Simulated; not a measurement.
# Zone-centre vibrations of SiO₂

SiO₂, trigonal, space group P3₂21 (No. 154), with a = 4.920 Å and c = 5.416 Å. The modes were computed with r²SCAN by linear response (a plane-wave cutoff of 500 eV and 6 × 6 × 4 k-points), at the computed lattice constants. Each line is drawn with a width of 6 cm⁻¹, chosen for the plot; the lines are those of transverse modes, and the longitudinal ones of polar modes lie higher.

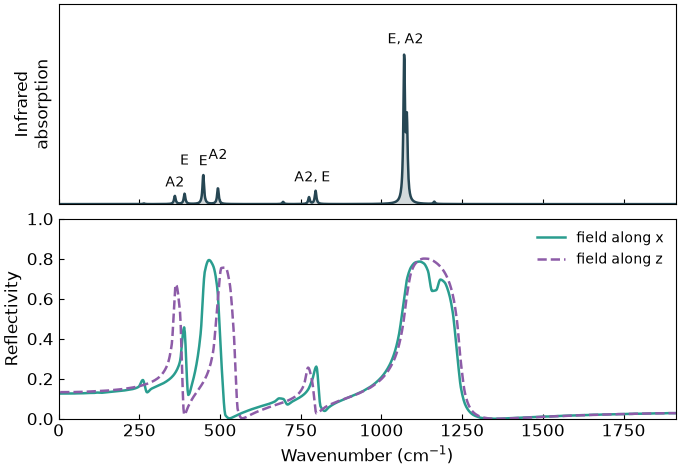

## Exercises

1. At which wavenumber is the strongest infrared line?
2. How many lines does the infrared spectrum show, counting those above 3 % of the strongest?

## Answers

1. 1070.5 cm⁻¹.
2. Eight, although there are 24 optical modes at the zone centre.

The reflectivity treats each mode as an oscillator whose damping is assumed to be 2 % of its frequency.

The run (DFPT phonons, r2SCAN, SiO2, 9 atoms, k-mesh 6×6×4, cutoff 500 eV) took 4.4 min on 4 threads of Intel Xeon at 2.70GHz, shared host.
